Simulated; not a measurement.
# Si_i (6-fold void) (0) in a 72-atom cell of SiO2 (P3_221)

Wanted: the geometry of Si_i (6-fold void) at charge 0 in SiO2 (P3_221), and the states that it brings. We take a cell of 72 host atoms with 1 Si put in.

Calculated with an electronic-structure code; plane-wave PAW DFT, PBEsol; relaxation and single points of a defect supercell.

### 1. Set-up

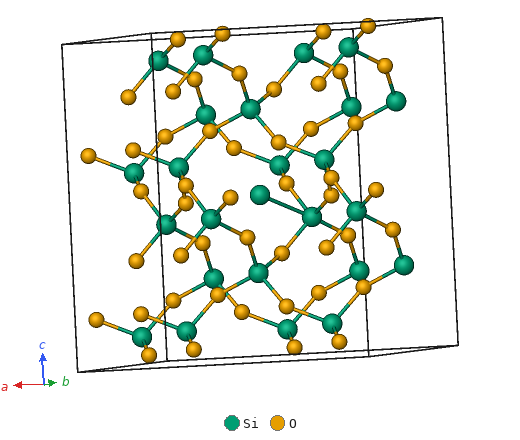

The cell as given, from a free direction (silicon teal, oxygen orange).

The cell holds 73 atoms: 25 Si and 48 O. Its edges and angles: a = 9.896 Å, b = 9.896 Å, c = 10.882 Å, α = 90.0°, β = 90.0°, γ = 120.0°. It derives from SiO2 (space group P3_221). Nearest the centre at fractional (0.463, 0.173, 0.405): Si73 at 0.00 Å, O9 at 2.18 Å, Si3 at 2.18 Å, O17 at 2.19 Å, O40 at 2.19 Å, O23 at 2.19 Å, O7 at 2.37 Å, O43 at 2.63 Å.

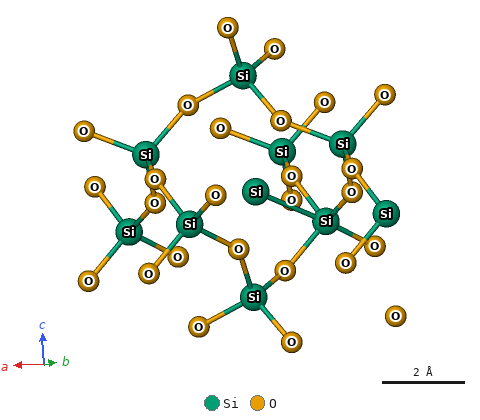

The atoms within 5 Å of the centre. Bonds to atoms that aren't drawn are left out.

Coordinates:

```xyz
73
Lattice="9.8960 0.0000 0.0000 -4.9480 8.5702 0.0000 0.0000 0.0000 10.8825" Properties=species:S:1:pos:R:3 pbc="T T T"
Si   -1.1637    2.0156    1.8137
Si    1.3103    2.2695    0.0000
Si    2.3274    0.0000    3.6275
O    -1.0931    3.1412    2.9807
O     0.7930    3.6611    4.7945
O     0.3002    1.7678    1.1670
O     1.3809    1.1438    4.2742
O     2.7742    2.5173    0.6467
O     3.2670    0.6239    2.4605
Si   -1.1637    2.0156    7.2550
Si    1.3103    2.2695    5.4412
Si    2.3274    0.0000    9.0687
O    -1.0931    3.1412    8.4220
O     0.7930    3.6611   10.2357
O     0.3002    1.7678    6.6082
O     1.3809    1.1438    9.7155
O     2.7742    2.5173    6.0880
O     3.2670    0.6239    7.9017
Si   -3.6377    6.3007    1.8137
Si   -1.1637    6.5546    0.0000
Si   -0.1466    4.2851    3.6275
O    -3.5671    7.4263    2.9807
O    -1.6810    7.9462    4.7945
O    -2.1738    6.0529    1.1670
O    -1.0931    5.4289    4.2742
O     0.3002    6.8024    0.6467
O     0.7930    4.9090    2.4605
Si   -3.6377    6.3007    7.2550
Si   -1.1637    6.5546    5.4412
Si   -0.1466    4.2851    9.0687
O    -3.5671    7.4263    8.4220
O    -1.6810    7.9462   10.2357
O    -2.1738    6.0529    6.6082
O    -1.0931    5.4289    9.7155
O     0.3002    6.8024    6.0880
O     0.7930    4.9090    7.9017
Si    3.7843    2.0156    1.8137
Si    6.2583    2.2695    0.0000
Si    7.2754    0.0000    3.6275
O     3.8549    3.1412    2.9807
O     5.7410    3.6611    4.7945
O     5.2481    1.7678    1.1670
O     6.3288    1.1438    4.2742
O     7.7221    2.5173    0.6467
O     8.2149    0.6239    2.4605
Si    3.7843    2.0156    7.2550
Si    6.2583    2.2695    5.4412
Si    7.2754    0.0000    9.0687
O     3.8549    3.1412    8.4220
O     5.7410    3.6611   10.2357
O     5.2481    1.7678    6.6082
O     6.3288    1.1438    9.7155
O     7.7221    2.5173    6.0880
O     8.2149    0.6239    7.9017
Si    1.3103    6.3007    1.8137
Si    3.7843    6.5546    0.0000
Si    4.8014    4.2851    3.6275
O     1.3809    7.4263    2.9807
O     3.2670    7.9462    4.7945
O     2.7742    6.0529    1.1670
O     3.8549    5.4289    4.2742
O     5.2481    6.8024    0.6467
O     5.7410    4.9090    2.4605
Si    1.3103    6.3007    7.2550
Si    3.7843    6.5546    5.4412
Si    4.8014    4.2851    9.0687
O     1.3809    7.4263    8.4220
O     3.2670    7.9462   10.2357
O     2.7742    6.0529    6.6082
O     3.8549    5.4289    9.7155
O     5.2481    6.8024    6.0880
O     5.7410    4.9090    7.9017
Si    3.7235    1.4854    4.4089
```

Known beforehand: the electronic dielectric constant, (2.49, 2.49, 2.52), and the static one, (4.62, 4.62, 4.85), from a response run on this crystal (DFPT, PBEsol) at that run's own cell.

The cell's shortest repeat is 9.9 Å.

### 2. Geometry, PBEsol

Each atom starts 0.05 Å or so off its site in a random direction. Forces are taken at one point at (¼, ¼, ¼).

q0.relax/input.yaml reads:

```yaml
crystal:
  lattice:
    - [4.94798667, 0.0, 0.0]
    - [-2.47399333, 4.28508215, 0.0]
    - [0.0, 0.0, 5.44123921]
  atoms:
    - { symbol: Si, position: [0.0, 0.47037431, 0.33333333] }
    - { symbol: Si, position: [0.52962569, 0.52962569, 0.0] }
    - { symbol: Si, position: [0.47037431, 0.0, 0.66666667] }
    - { symbol: O, position: [0.1456078, 0.73306497, 0.54780649] }
    - { symbol: O, position: [0.58745717, 0.8543922, 0.88113982] }
    - { symbol: O, position: [0.26693503, 0.41254283, 0.21447315] }
    - { symbol: O, position: [0.41254283, 0.26693503, 0.78552685] }
    - { symbol: O, position: [0.8543922, 0.58745717, 0.11886018] }
    - { symbol: O, position: [0.73306497, 0.1456078, 0.45219351] }
  supercell: [2, 2, 2]
  defects:
    - { interstitial: { symbol: Si, position: [0.462931, 0.173328, 0.405135] } }
basis:
  ecutwfc: 420
  xc_grid: 2
hamiltonian:
  xc: pbesol
kpoints:
  mp_grid: { grid: [1, 1, 1], shift: [0.25, 0.25, 0.25] }
scf:
  occupations: { method: fixed }
  max_iter: 80
output:
  forces: true
  charged_corrections: { epsilon: [2.49, 2.49, 2.52], static_epsilon: [4.62, 4.62, 4.85] }
relax:
  f_tol: 0.02
  max_steps: 80
  random_displacement: { amplitude: 0.05, seed: 8655 }
checkpoint:
  write: "../q0.relax.run"
  compress: false
  write_wavefunctions: true
  write_every: 100000
```

Launch:

```bash
$ dft run input.yaml --threads 8 --pin off --max-ram 22609MiB --backend cpu --events-out ev --progress --plain --runs-dir out
```

Numbers of over 12 decimals in the logs are rounded to 6 here.

Log:

```text
[... repeated set-up lines and file paths are left out, and long positions are rounded to six places ...]
Engine: dft, aarch64-unknown-linux-gnu
Pseudopotentials: kind: paw
Pseudopotential: Si, paw, valence charge 4, recommended cutoff 420 eV (normal), Si.paw
Pseudopotential: O, paw, valence charge 6, recommended cutoff 420 eV (normal), O.paw
Functional definition: PBEsol
  exchange = pbesol_x
  correlation = pbesol_c
Crystal: 73 atoms, lattice volume = 922.944 Å³
Basis set: ecut = 420 eV, 18049 PW (Γ), exchange–correlation on 144×144×150 points (8 copies of the dense FFT grid, shifted against one another)
Bands: 267, of which v1, the nominal top of the filled ones, is band 194 counted from 1 (193 counted from 0)
Symmetry: 1 space group operations
k-points: 1
Non-local potential: Si, projectors of the file, l = 0: 2, l = 1: 2, l = 2: 2
Non-local potential: O, projectors of the file, l = 0: 2, l = 1: 2, l = 2: 1
PAW form: soft (Blöchl's): semilocal exchange-correlation on the pseudo side does not see the compensation charge
PAW frozen core: Si, regenerated for the run's functional, and the local potential with it (the file was generated under x = pbe(κ = 0.804, μ = 0.219515), c = pbe(β = 0.066725))
PAW frozen core: O, regenerated for the run's functional, and the local potential with it (the file was generated under x = pbe(κ = 0.804, μ = 0.219515), c = pbe(β = 0.066725))
PAW one-centre angular grid: Si, 110 points (default); XC on 64 Gauss nodes
PAW one-centre angular grid: O, 110 points (default); XC on 64 Gauss nodes
Initial density: superposition of atomic densities (neutral atoms: chi_scale 0, normalization atom), corrected by the library's trained network
Initial wavefunctions: pseudopotential atomic-orbital guess
Functional: x = pbesol(κ = 0.804, μ = 0.123457), c = pbesol(β = 0.046)
SCF iter   1: F=—  HF=-42529.337917 eV  |F-HF|=—  |Δ(HF+E_count)|=         —  Δρ=1.59e-2  dr2=3.34e0  ethr=1.77e-3  ⟨swp⟩=5.0  Hψ=969  notcnv=0  defer=71
preconditioner: auto → Resta (q_TF=auto, 2.361 Å⁻¹)  ε∞=3.1  [insulator: Δε(μ)=1.091 eV  Ē_g=16.428 eV  n_scr=212 (ndim 8)  ℏωp=24.1 eV  f_vac=0.108  ε∞_Penn≈3.1]
SCF iter   2: F=—  HF=-42528.407905 eV  |F-HF|=—  |Δ(HF+E_count)|=   9.30e-1  Δρ=4.76e-3  dr2=3.67e-1  ethr=8.61e-4  ⟨swp⟩=3.0  Hψ=419  notcnv=0  defer=71
SCF iter   3: F=—  HF=-42528.307590 eV  |F-HF|=—  |Δ(HF+E_count)|=   1.00e-1  Δρ=1.97e-3  dr2=6.46e-2  ethr=9.45e-5  ⟨swp⟩=3.0  Hψ=425  notcnv=0  defer=71
SCF iter   4: F=—  HF=-42528.290737 eV  |F-HF|=—  |Δ(HF+E_count)|=   1.69e-2  Δρ=8.71e-4  dr2=8.44e-3  ethr=1.66e-5  ⟨swp⟩=3.0  Hψ=307  notcnv=0  defer=71
SCF iter   5: F=—  HF=-42528.289799 eV  |F-HF|=—  |Δ(HF+E_count)|=   9.37e-4  Δρ=7.24e-4  dr2=4.43e-3  ethr=2.17e-6  ⟨swp⟩=2.0  Hψ=470  notcnv=0  defer=71
SCF iter   6: F=—  HF=-42528.288931 eV  |F-HF|=—  |Δ(HF+E_count)|=   8.69e-4  Δρ=1.17e-4  dr2=1.52e-4  ethr=1.14e-6  ⟨swp⟩=2.0  Hψ=395  notcnv=0  defer=71
SCF iter   7: F=—  HF=-42528.289046 eV  |F-HF|=—  |Δ(HF+E_count)|=   1.15e-4  Δρ=6.60e-5  dr2=5.07e-5  ethr=3.91e-8  ⟨swp⟩=3.0  Hψ=391  notcnv=0  defer=71
SCF iter   8: F=-42528.289044 eV  HF=-42528.289046 eV  |F-HF|=1.76e-6  |Δ(HF+E_count)|=   1.52e-7  Δρ=2.63e-5  dr2=7.29e-6  ethr=2.58e-9  ⟨swp⟩=3.0  Hψ=952  notcnv=0
SCF 1 converged in 8 iterations: F = -42528.289044 eV  dr2 = 7.29e-6
  greatest PAW one-centre occupation: 0.871 electrons in one spin orbital (limit 2), on the O atom at site 6 (counted from 0), in its partial waves of l = 0
relax step   1: F+E_penalty+E_count = -42528.28904394 eV  Δ(F+E_penalty+E_count) = +0.000e0 eV  max|allowed force component| = 5.887e0 eV/Å  Δτ_max = 0.0000 Å  (8 SCF iters, dr2 threshold 1.00e-5 eV, accepted)
[... the SCF cycles and remarks between the steps are left out from here to the last step ...]
relax step   2: F+E_penalty+E_count = -42531.48228776 eV  Δ(F+E_penalty+E_count) = -3.193e0 eV  max|allowed force component| = 3.174e0 eV/Å  Δτ_max = 0.1422 Å  (6 SCF iters, dr2 threshold 1.00e-4 eV, accepted)
relax step   3: F+E_penalty+E_count = -42533.79307146 eV  Δ(F+E_penalty+E_count) = -2.311e0 eV  max|allowed force component| = 1.060e0 eV/Å  Δτ_max = 0.1963 Å  (6 SCF iters, dr2 threshold 1.00e-4 eV, accepted)
relax step   4: F+E_penalty+E_count = -42534.31732541 eV  Δ(F+E_penalty+E_count) = -5.243e-1 eV  max|allowed force component| = 1.226e0 eV/Å  Δτ_max = 0.2000 Å  (6 SCF iters, dr2 threshold 1.00e-4 eV, accepted)
relax step   5: F+E_penalty+E_count = -42534.50154673 eV  Δ(F+E_penalty+E_count) = -1.842e-1 eV  max|allowed force component| = 4.727e-1 eV/Å  Δτ_max = 0.0802 Å  (5 SCF iters, dr2 threshold 1.00e-4 eV, accepted)
relax step   6: F+E_penalty+E_count = -42534.62140415 eV  Δ(F+E_penalty+E_count) = -1.199e-1 eV  max|allowed force component| = 3.600e-1 eV/Å  Δτ_max = 0.2000 Å  (7 SCF iters, dr2 threshold 3.32e-5 eV, accepted)
relax step   7: F+E_penalty+E_count = -42534.55156623 eV  Δ(F+E_penalty+E_count) = +6.984e-2 eV  max|allowed force component| = 3.600e-1 eV/Å  Δτ_max = 0.2000 Å  (7 SCF iters, dr2 threshold 1.93e-5 eV, rejected (line search))
relax step   8: F+E_penalty+E_count = -42534.62990315 eV  Δ(F+E_penalty+E_count) = -8.499e-3 eV  max|allowed force component| = 4.297e-1 eV/Å  Δτ_max = 0.1000 Å  (10 SCF iters, accepted)
relax step   9: F+E_penalty+E_count = -42534.56472176 eV  Δ(F+E_penalty+E_count) = +6.518e-2 eV  max|allowed force component| = 8.542e-1 eV/Å  Δτ_max = 0.1000 Å  (6 SCF iters, dr2 threshold 1.00e-4 eV, rejected (line search))
relax step  10: F+E_penalty+E_count = -42534.66642945 eV  Δ(F+E_penalty+E_count) = -3.653e-2 eV  max|allowed force component| = 8.098e-2 eV/Å  Δτ_max = 0.0500 Å  (9 SCF iters, accepted)
relax step  11: F+E_penalty+E_count = -42534.66891812 eV  Δ(F+E_penalty+E_count) = -2.489e-3 eV  max|allowed force component| = 6.716e-2 eV/Å  Δτ_max = 0.0231 Å  (7 SCF iters, dr2 threshold 4.10e-7 eV, accepted)
SCF iter   1: F=—  HF=-42534.673529 eV  |F-HF|=—  |Δ(HF+E_count)|=         —  Δρ=1.03e-3  dr2=6.02e-3  ethr=1.54e-5  ⟨swp⟩=5.0  Hψ=531  notcnv=0  defer=71
SCF iter   2: F=—  HF=-42534.672107 eV  |F-HF|=—  |Δ(HF+E_count)|=   1.42e-3  Δρ=5.53e-4  dr2=1.79e-3  ethr=1.55e-6  ⟨swp⟩=1.0  Hψ=275  notcnv=0  defer=71
SCF iter   3: F=—  HF=-42534.671647 eV  |F-HF|=—  |Δ(HF+E_count)|=   4.60e-4  Δρ=1.86e-4  dr2=2.23e-4  ethr=4.62e-7  ⟨swp⟩=2.0  Hψ=351  notcnv=0  defer=69
SCF iter   4: F=—  HF=-42534.671600 eV  |F-HF|=—  |Δ(HF+E_count)|=   4.66e-5  Δρ=4.87e-5  dr2=1.09e-5  ethr=5.74e-8  ⟨swp⟩=2.0  Hψ=380  notcnv=0  defer=67
SCF iter   5: F=—  HF=-42534.670473 eV  |F-HF|=—  |Δ(HF+E_count)|=   1.13e-3  Δρ=2.15e-5  dr2=2.80e-6  ethr=2.82e-9  ⟨swp⟩=3.0  Hψ=382  notcnv=0  defer=66
SCF iter   6: F=—  HF=-42534.670472 eV  |F-HF|=—  |Δ(HF+E_count)|=   8.08e-7  Δρ=7.29e-6  dr2=3.20e-7  ethr=7.23e-10  ⟨swp⟩=2.0  Hψ=395  notcnv=0  defer=66
SCF iter   7: F=-42534.670472 eV  HF=-42534.670472 eV  |F-HF|=1.52e-8  |Δ(HF+E_count)|=   2.98e-8  Δρ=2.50e-6  dr2=4.72e-8  ethr=2.58e-11  ⟨swp⟩=4.0  Hψ=804  notcnv=0
SCF 12 converged in 7 iterations: F = -42534.670472 eV  dr2 = 4.72e-8
relax step  12: F+E_penalty+E_count = -42534.67047223 eV  Δ(F+E_penalty+E_count) = -1.554e-3 eV  max|allowed force component| = 1.792e-2 eV/Å  Δτ_max = 0.0228 Å  (7 SCF iters, accepted)
NSCF: frozen V_eff on 1 k-points
the band table was solved once a step of the walk had ended and its energy, with any forces and stress, was formed, with the checks that follow a solve (1407 applications of the Hamiltonian). They found nothing against the state; [...]
SCF converged after 7 iterations
Free energy (F): -42534.670472 eV
Harris-Foulkes:  -42534.670472 eV  (|F-HF|=1.52e-8)
Internal energy: -42534.670472 eV  (E = F + TS)
E sigma→0 (E₀):  -42534.670472 eV
Fermi energy:    5.439542 eV
--- Per-component energies (eV) ---
  E_band       = -1620.760991
  E_kinetic    = 9660.145127
  E_local      = -23466.496459  (includes V_loc(G=0)·N_el)
  E_nonlocal   = 2928.596916
  E_hartree    = 8394.448456
  E_xc         = -4893.604491
  E_vxc        = -5697.390275  (∫ρ·V_xc dr)
  E_paw        = -19836.446133  (= ΣΔE_a)
  E_vpaw       = -1834.638219  (= ΣTr[D̂ρ^β])
  E_aug_tail   = 0.123702  (compensation charges beyond the density's cutoff)
  E_ewald      = -15323.920426
  E_core_change = 2.482836  (= ΣΔE_core)
  E_smearing   = -0.000000  (= −TS)
  E_closure    = -0.000000  (closes the sum)
  Σ components = -42534.670472   (vs F -42534.670472, Δ=0.00e0)
--- Forces (eV/Å), atoms counted from 1 ---
  atom   1  Si     0.00174591    -0.00348093     0.00277992
  atom   2  Si    -0.00087418     0.00199408     0.00471491
  atom   3  Si    -0.00352682    -0.01702233    -0.01013163
  [... 3 atoms left out ...]
  atom   7  O      0.00249977     0.00162853     0.00201950
  [... 1 atom left out ...]
  atom   9  O     -0.00948691    -0.00868326    -0.00069160
  [... 7 atoms left out ...]
  atom  17  O     -0.00375002     0.00399891    -0.00452408
  [... 5 atoms left out ...]
  atom  23  O      0.00086942    -0.01286948     0.00336160
  [... 13 atoms left out ...]
  atom  37  Si    -0.00721626    -0.01067106     0.00572083
  [... 2 atoms left out ...]
  atom  40  O     -0.00585909     0.00491940    -0.00318595
  [... 2 atoms left out ...]
  atom  43  O      0.00948092    -0.01309834    -0.00627476
  [... 7 atoms left out ...]
  atom  51  O      0.00841015     0.00264768     0.00513118
  [... 21 atoms left out ...]
  atom  73  Si    -0.00610485     0.00757694     0.00678668
  max |Σ_I F_I| component: 5.09e-5 eV/Å
--- Band table (eV) ---
  k-point 0: bands = ["-16.9179", "-16.7683", "-16.5083", "-16.3864", [... 259 left out ...] "14.0897", "14.1678", "14.2053", "14.2557"]
--- Relaxed structure (12 steps of the walk, 10 accepted, 0 SCFs on fresh bases) ---
  F+E_penalty+E_count = -42534.67047223 eV   max|allowed force component| = 1.792e-2 eV/Å
  atoms:
    - { symbol: Si, position: [-0.004346, 0.227496, 0.162587] }
    - { symbol: Si, position: [0.266834, 0.273506, -0.003988] }
    - { symbol: Si, position: [0.248354, 0.012724, 0.336762] }
    [... 3 atoms left out ...]
    - { symbol: O, position: [0.167672, 0.107542, 0.406257] }
    [... 1 atom left out ...]
    - { symbol: O, position: [0.335955, 0.072721, 0.196077] }
    [... 7 atoms left out ...]
    - { symbol: O, position: [0.424301, 0.273333, 0.550554] }
    [... 5 atoms left out ...]
    - { symbol: O, position: [0.275612, 0.902451, 0.438292] }
    [... 13 atoms left out ...]
    - { symbol: Si, position: [0.488763, 0.232391, 0.154287] }
    [... 2 atoms left out ...]
    - { symbol: O, position: [0.575143, 0.348788, 0.282109] }
    [... 2 atoms left out ...]
    - { symbol: O, position: [0.723721, 0.126714, 0.393971] }
    [... 7 atoms left out ...]
    - { symbol: O, position: [0.663526, 0.236263, 0.636615] }
    [... 21 atoms left out ...]
    - { symbol: Si, position: [0.499879, 0.200131, 0.416275] }
```

It took 87 s on 8 threads of Arm Neoverse V2, shared host; peak memory 1.6 GiB; 9.1 min of CPU time.

Step by step:

| step | energy less that of the first step (eV) | largest force component (eV/Å) |
| --- | --- | --- |
| 1 | 0.0000 | 5.8870 |
| 2 | -3.1932 | 3.1742 |
| 3 | -5.5040 | 1.0601 |
| 4 | -6.0283 | 1.2263 |
| 5 | -6.2125 | 0.4727 |
| 6 | -6.3324 | 0.3600 |
| 7 | -6.2625 | 0.3600 |
| 8 | -6.3409 | 0.4297 |
| 9 | -6.2757 | 0.8542 |
| 10 | -6.3774 | 0.0810 |
| 11 | -6.3799 | 0.0672 |
| 12 | -6.3814 | 0.0179 |

Relaxation steps 7, 9 were tried and not accepted.

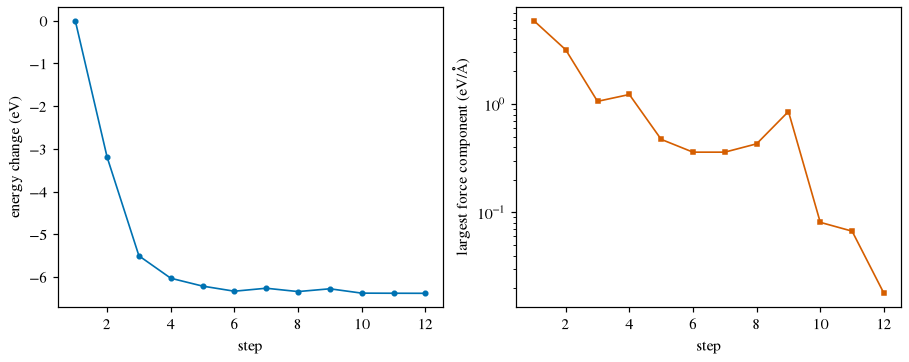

Energy and largest force along the relaxation.

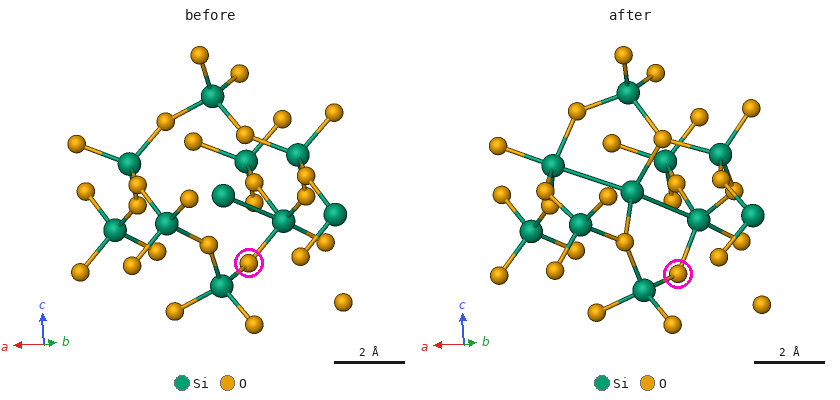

Before and after: the atoms that start within 5 Å of the centre. O9, which moves most, is ringed if it is among them. Bonds to atoms that aren't drawn are left out.

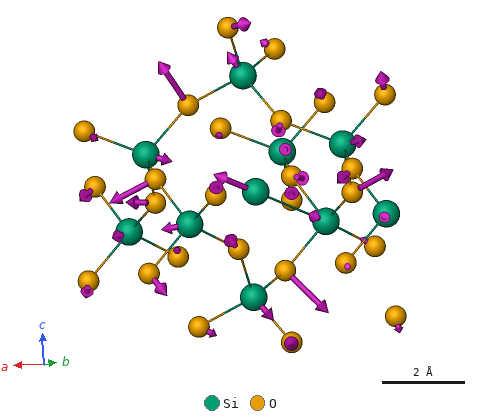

Displacements in the relaxation from the typed sites near the centre, exaggerated, the mean shift taken out; the longest in the cell stands for 0.44 Å. Bonds to atoms that aren't drawn are left out.

The atoms that moved most (Å, from the sites as typed, ahead of the random displacement, the mean shift of all atoms taken out):

| atom | dx | dy | dz | length |
| --- | --- | --- | --- | --- |
| O9 | -0.305 | 0.002 | -0.323 | 0.444 |
| O51 | 0.146 | 0.260 | 0.323 | 0.440 |
| O7 | -0.257 | -0.219 | 0.150 | 0.369 |
| O41 | 0.314 | 0.112 | -0.153 | 0.367 |
| Si73 | 0.230 | 0.233 | 0.125 | 0.350 |
| O8 | -0.048 | 0.238 | -0.017 | 0.243 |
| O49 | -0.189 | 0.150 | 0.019 | 0.242 |
| O23 | -0.060 | -0.209 | -0.021 | 0.218 |

The largest force component ends at 0.0179 eV/Å, within the tolerance of 0.02 eV/Å. The energy fell by 6.38 eV, counted from the randomly displaced start.

Neighbours of Si73 at the end:

| atom | distance (Å) |
| --- | --- |
| O40 | 1.938 |
| O17 | 1.939 |
| Si47 | 2.399 |
| Si3 | 2.402 |
| O43 | 2.665 |
| O23 | 2.669 |
| O9 | 2.814 |
| O51 | 2.814 |

Among the atoms that came to bonding distance: Si47–Si73 2.40 Å (from 2.85).

(Continued in part 2 of 2.)

[Logs are printed without paths, hosts, clocks, repeated set-up lines and the standing remarks that a program may print on its own settings, such as how far it seeks lower states.]

[Hosts, paths, dates, database ids (printed as entryN), source tags and the programs' standing remarks are cut or masked in the printed files.]

[A defect's name tells the site on which it was built; relaxed atoms can leave that site.]

[For some hosts the program warned that the k-mesh of the response run may be too coarse for force constants and the static dielectric constant; such warnings are not shown here.]
